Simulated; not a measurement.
**AlSiHS (triplet): correlated methods under varied settings at a displaced geometry (v1)**

Aim: run AlSiHS (triplet) at one geometry under a spread of methods and options, and see what each costs and gives.

The runs use an electronic-structure code, Gaussian basis; the settings change from run to run.

20 further runs of the same task are left out: 7 that didn't finish, 13 set aside as unsound or not needed. Runs told in other sessions of the task aren't counted.

## 1. What is computed

The geometry is a PBE0/def2-TZVP stationary point (not a proven minimum) with its atoms shifted at random (size 0.040 Å).

4 atoms, charge 0, spin multiplicity 3.

Atoms are counted from 1 here; the program's logs count them from 0.

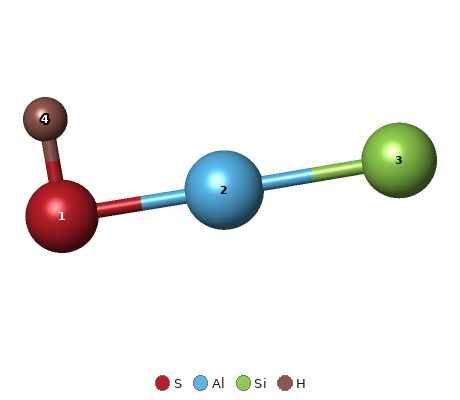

The geometry (sulfur red, aluminium blue, silicon green, hydrogen brown); atoms are numbered from 1 in the order of the file.

## 2. HF (ROHF)/6-31G

File in.yaml:

```yaml
crystal:
  periodic: [false, false, false]
  atoms:
    - {symbol: S, position_ang: [0.002332, -0.375087, 1.691721]}
    - {symbol: Al, position_ang: [0.001517, -0.325452, -0.517561]}
    - {symbol: Si, position_ang: [0.049463, -0.249880, -2.906550]}
    - {symbol: H, position_ang: [-0.053312, 0.950419, 1.732391]}
basis:
  gaussian: {orbitals: 6-31G}
magnetization: {spin_polarized: false, initial_magnetization: 2}
hamiltonian: {xc: hf, pseudopotentials: {relativity: scalar}}
output: {forces: true, orbitals: {seedname: orbitals}}
```

On the command line:

```sh
$ dft run in.yaml --threads 1 --pin off --events-out ev --progress --plain --max-ram 2393MiB
```

Standard output:

```text
Functional definition: HF
  name "HF"
  cite "Fock, Z. Phys. 61, 126 (1930) doi:10.1007/BF01340294"
  parent pbe
  exchange = exact_x
  correlation = 0
453 factors; integrals over basis functions are off by at most 2.7e-4 eV
mean field evaluation 1: about -25325.4020 eV, gradient 1.3e1 eV
mean field evaluation 2: about -25325.4055 eV, gradient 1.3e1 eV
mean field evaluation 4: about -25326.3090 eV, gradient 1.2e0 eV
mean field evaluation 8: about -25326.3189 eV, gradient 1.9e-3 eV
mean field evaluation 16: about -25318.6458 eV, gradient 4.3e0 eV
mean field -25326.31888255 eV, -930.7250521383 hartree, gradient 2.8e-5 eV, S^2 2.000000; 2 other end points of the search recorded, 0 dependent functions left out
the calculation of the forces begins
reference -25326.31888255 eV, -930.7250521383 hartree; 23, 21 occupied and 18, 20 virtual orbitals, 453 factors
Total energy: -25326.31888255 eV, -930.7250521383 hartree
Relativity: scalar
Atom 0 at     0.002332    -0.375087     1.691721 Å, force     0.023377    -0.685379     0.624699 eV/Å
Atom 1 at     0.001517    -0.325452    -0.517561 Å, force     0.007182    -0.291608    -0.433299 eV/Å
Atom 2 at     0.049463    -0.249880    -2.906550 Å, force     0.008927     0.031740    -0.676455 eV/Å
Atom 3 at    -0.053312     0.950419     1.732391 Å, force    -0.039485     0.945248     0.485055 eV/Å
Dipole moment:    -0.023201     0.221951     0.270740 e Å
```

Wall time 0.96 s (1 thread of Arm Neoverse V1, shared host).

## 3. MRCISD+Q(2,6)/STO-3G

Edit in.yaml of step 2 so:

```diff
@@ -8,5 +8,4 @@
 basis:
-  gaussian: {orbitals: 6-31G}
+  gaussian: {orbitals: STO-3G}
 magnetization: {spin_polarized: false, initial_magnetization: 2}
-hamiltonian: {xc: hf, pseudopotentials: {relativity: scalar}}
-output: {forces: true, orbitals: {seedname: orbitals}}
+correlation: {method: fic_mrcisd_q, electrons: valence, active_space: {window: {electrons: 2, orbitals: 6}, states: [{multiplicity: 3, weights: [0.5, 1, 1]}]}}
```

The command is unchanged.

Standard output, cut to the lines that bear on the results:

```text
Functional definition: HF
  name "HF"
  cite "Fock, Z. Phys. 61, 126 (1930) doi:10.1007/BF01340294"
  parent pbe
[...]
472 factors; integrals over basis functions are off by at most 3.0e-8 eV
[...]
mean field -24986.88460836 eV, -918.2510726385 hartree, gradient 6.5e-6 eV, S^2 2.000000; 2 other end points of the search recorded, 0 dependent functions left out
reference -24986.88460836 eV, -918.2510726385 hartree; 23, 21 occupied and 5, 7 virtual orbitals, 472 factors
state -24986.84287242 eV, -918.2495388710 hartree
state -24984.17261897 eV, -918.1514088666 hartree
state -24984.14988443 eV, -918.1505733879 hartree
contracted CI cycle   1: correlation 0.00000000 eV, 0.0000000000 hartree, residual 8.57e0 eV
contracted CI cycle   2: correlation -2.18545740 eV, -0.0803140783 hartree, residual 2.10e0 eV
[...]
contracted CI cycle   3: correlation -2.28484587 eV, -0.0839665368 hartree, residual 7.96e-1 eV
contracted CI cycle   4: correlation -2.30982846 eV, -0.0848846302 hartree, residual 2.88e-1 eV
contracted CI cycle   5: correlation -2.31434210 eV, -0.0850505033 hartree, residual 1.54e-1 eV
contracted CI cycle   6: correlation -2.31597343 eV, -0.0851104537 hartree, residual 1.07e-1 eV
contracted CI cycle   7: correlation -2.31649546 eV, -0.0851296380 hartree, residual 5.34e-2 eV
contracted CI cycle   8: correlation -2.31660007 eV, -0.0851334822 hartree, residual 2.48e-2 eV
contracted CI cycle   9: correlation -2.31662185 eV, -0.0851342829 hartree, residual 9.56e-3 eV
contracted CI cycle  10: correlation -2.31662507 eV, -0.0851344009 hartree, residual 3.71e-3 eV
contracted CI cycle  11: correlation -2.31662566 eV, -0.0851344227 hartree, residual 1.47e-3 eV
state -24984.14988443 eV, -918.1505733879 hartree; corrected -24986.71360445 eV, -918.2447883608 hartree
Total energy: -24987.27107123 eV, -918.2652748870 hartree
```

Run time: 1.2 s. Hardware: 1 thread of Arm Neoverse V1, shared host.

From the report: 36 determinants; active occupations (of the averaged states) 0.80, 0.60, 0.60, 0.00, 0.00, 0.00.

## 4. CCSD on UHF/STO-3G

File in.yaml:

```yaml
crystal:
  periodic: [false, false, false]
  atoms:
    - {symbol: S, position_ang: [0.002332, -0.375087, 1.691721]}
    - {symbol: Al, position_ang: [0.001517, -0.325452, -0.517561]}
    - {symbol: Si, position_ang: [0.049463, -0.249880, -2.906550]}
    - {symbol: H, position_ang: [-0.053312, 0.950419, 1.732391]}
basis:
  gaussian: {orbitals: STO-3G, fitting: {mean_field: def2-universal-jkfit}}
magnetization: {spin_polarized: true, initial_magnetization: 2}
correlation: {method: ccsd, electrons: valence}
accuracy: high
```

Same command.

Standard output, cut to the lines that bear on the results:

```text
Functional definition: HF
  name "HF"
  cite "Fock, Z. Phys. 61, 126 (1930) doi:10.1007/BF01340294"
  parent pbe
[...]
402 factors; integrals over basis functions are off by at most 8.7e-3 eV
[...]
mean field -24986.93936718 eV, -918.2530849882 hartree, gradient 1.9e-8 eV, S^2 2.008582; 2 other end points of the search recorded, 0 dependent functions left out
determinant -24986.93936718 eV, -918.2530849882 hartree, with singles and doubles -24989.35702836 eV, -918.3419323978 hartree
determinant -24984.37541705 eV, -918.1588615588 hartree, with singles and doubles -24986.64966365 eV, -918.2424385796 hartree
15 core orbitals not correlated: weight in the atoms' cores, before any rotation towards them, 0.999 or more for the frozen orbitals, at most 0.000 for the correlated occupied ones
reference -24986.93936718 eV, -918.2530849882 hartree; 8, 6 occupied and 5, 7 virtual orbitals, 402 factors
second order -1.66388064 eV of doubles, -0.00000000 eV of singles
cycle   1  -2.41807573 eV  change   -4.1e-4 eV  update   1.7e-3
[...]
cycle  22  -2.41895363 eV  change   1.3e-10 eV  update   1.4e-9
Total energy: -24989.35832081 eV, -918.3419798943 hartree
```

It took 0.99 s on 1 thread of Arm Neoverse V1, shared host.

From the report: ⟨S²⟩ of the determinant 2.009 (pure triplet: 2.00); correlation -2.4190 eV; T1 0.036; largest double amplitude 0.07.

## 5. CCSD on UHF/6-31G*

Edit in.yaml of step 4 so:

```diff
@@ -8,5 +8,6 @@
 basis:
-  gaussian: {orbitals: STO-3G, fitting: {mean_field: def2-universal-jkfit}}
+  gaussian: {orbitals: "6-31G*"}
 magnetization: {spin_polarized: true, initial_magnetization: 2}
-correlation: {method: ccsd, electrons: valence}
-accuracy: high
+correlation: {method: ccsd, electrons: outside_noble_gas}
+scf: {lower_state_search: full}
+output: {forces: true}
```

The command is unchanged.

Standard output, cut to the lines that bear on the results:

```text
Functional definition: HF
  name "HF"
  cite "Fock, Z. Phys. 61, 126 (1930) doi:10.1007/BF01340294"
  parent pbe
[...]
528 factors; integrals over basis functions are off by at most 1.1e-3 eV
[...]
mean field -25276.20362299 eV, -928.8833503186 hartree, gradient 2.8e-6 eV, S^2 2.026289; 9 other end points of the search recorded, 0 dependent functions left out
determinant -25276.20362299 eV, -928.8833503186 hartree, with singles and doubles -25283.28615660 eV, -929.1436286282 hartree
determinant -25274.42044767 eV, -928.8178198345 hartree, with singles and doubles -25281.28946316 eV, -929.0702514975 hartree
determinant -25274.14436049 eV, -928.8076738178 hartree, with singles and doubles -25281.10439275 eV, -929.0634502857 hartree
15 core orbitals not correlated: weight in the atoms' cores, before any rotation towards them, 1.000 or more for the frozen orbitals, at most 0.000 for the correlated occupied ones
reference -25276.20362299 eV, -928.8833503186 hartree; 8, 6 occupied and 36, 38 virtual orbitals, 528 factors
second order -5.99954348 eV of doubles, -0.00000000 eV of singles
cycle   1  -7.08308693 eV  change   -5.5e-4 eV  update   1.4e-3
[...]
cycle  12  -7.08371182 eV  change    2.9e-7 eV  update   5.5e-7
[...]
Total energy: -25283.28733481 eV, -929.1436719266 hartree
Atom 0 at     0.002332    -0.375087     1.691721 Å, force     0.025784    -0.659588    -0.222374 eV/Å
Atom 1 at     0.001517    -0.325452    -0.517561 Å, force     0.008902    -0.066230    -0.022313 eV/Å
Atom 2 at     0.049463    -0.249880    -2.906550 Å, force    -0.004240    -0.001093     0.118569 eV/Å
Atom 3 at    -0.053312     0.950419     1.732391 Å, force    -0.030446     0.726911     0.126117 eV/Å
Dipole moment:    -0.016326     0.172662     0.264547 e Å
```

Run time: 11 s. Hardware: 1 thread of Arm Neoverse V1, shared host.

From the report: ⟨S²⟩ of the determinant 2.026 (pure triplet: 2.00); correlation -7.0837 eV; T1 0.026; largest double amplitude 0.06.

## 6. CCSD(T) on UHF/cc-pVDZ

Edit in.yaml of step 5 so:

```diff
@@ -8,6 +8,6 @@
 basis:
-  gaussian: {orbitals: "6-31G*"}
+  gaussian: {orbitals: cc-pVDZ}
 magnetization: {spin_polarized: true, initial_magnetization: 2}
-correlation: {method: ccsd, electrons: outside_noble_gas}
-scf: {lower_state_search: full}
+correlation: {method: ccsd_t, electrons: valence}
+scf: {omitted_lower_state_checks: [cluster_reference]}
 output: {forces: true}
```

The command is unchanged.

Standard output, cut to the lines that bear on the results:

```text
Functional definition: HF
  name "HF"
  cite "Fock, Z. Phys. 61, 126 (1930) doi:10.1007/BF01340294"
  parent pbe
[...]
605 factors; integrals over basis functions are off by at most 7.6e-4 eV
[...]
mean field -25277.85356274 eV, -928.9439844861 hartree, gradient 2.0e-6 eV, S^2 2.027414; 0 other end points of the search recorded, 0 dependent functions left out
15 core orbitals not correlated: weight in the atoms' cores, before any rotation towards them, 1.000 or more for the frozen orbitals, at most 0.000 for the correlated occupied ones
reference -25277.85356274 eV, -928.9439844861 hartree; 8, 6 occupied and 36, 38 virtual orbitals, 605 factors
second order -6.62023667 eV of doubles, -0.00000000 eV of singles
cycle   1  -7.36907404 eV  change   -7.5e-1 eV  update   9.1e-2
[...]
cycle  17  -7.71681554 eV  change   -3.6e-7 eV  update   3.8e-7
perturbative correction -0.30471499 eV, -0.0111980693 hartree
[...]
Total energy: -25285.87509327 eV, -929.2387702960 hartree
Atom 0 at     0.002332    -0.375087     1.691721 Å, force     0.032543    -0.900265     0.276088 eV/Å
Atom 1 at     0.001517    -0.325452    -0.517561 Å, force     0.008628    -0.002966    -0.256640 eV/Å
Atom 2 at     0.049463    -0.249880    -2.906550 Å, force    -0.003247     0.000103    -0.067755 eV/Å
Atom 3 at    -0.053312     0.950419     1.732391 Å, force    -0.037924     0.903128     0.048307 eV/Å
Dipole moment:    -0.015859     0.152514     0.310023 e Å
Checks for a lower state left out: cluster_reference
```

It took 8.5 s on 1 thread of Arm Neoverse V1, shared host.

From the report: ⟨S²⟩ of the determinant 2.027 (pure triplet: 2.00); correlation -8.0215 eV; T1 0.023; largest double amplitude 0.06.

## 7. The runs in one table

Where basis and cores are those of an earlier UCCSDT(Q)/cc-pVDZ run (-25285.9548 eV), and the records show the same count of frozen orbitals and kind of state, the miss against it is given; a blank cell means that this couldn't be shown.

```tsv
level	correlated	functions	energy (eV)	from UCCSDT(Q) (meV)	time
HF (ROHF)/6-31G (relativity set)		41	-25326.3189		0.96 s
MRCISD+Q(2,6)/STO-3G (mean of several states)	valence	28	-24987.2711		1.2 s
CCSD on UHF/STO-3G	valence	28	-24989.3583		0.99 s
CCSD on UHF/6-31G*	outside noble gas	59	-25283.2873		11 s
CCSD(T) on UHF/cc-pVDZ	valence	59	-25285.8751	79.7	8.5 s
```

## 8. Results

```
quantity                                     value
    runs                                         5
quickest  HF (ROHF)/6-31G (relativity set), 0.96 s
 slowest                  CCSD on UHF/6-31G*, 11 s
```

Total energies in different bases, with other cores or another treatment of relativity can't be set against each other. CCSD on UHF/6-31G* took 11 times as long as HF (ROHF)/6-31G (relativity set); the jobs differ in more than the method.
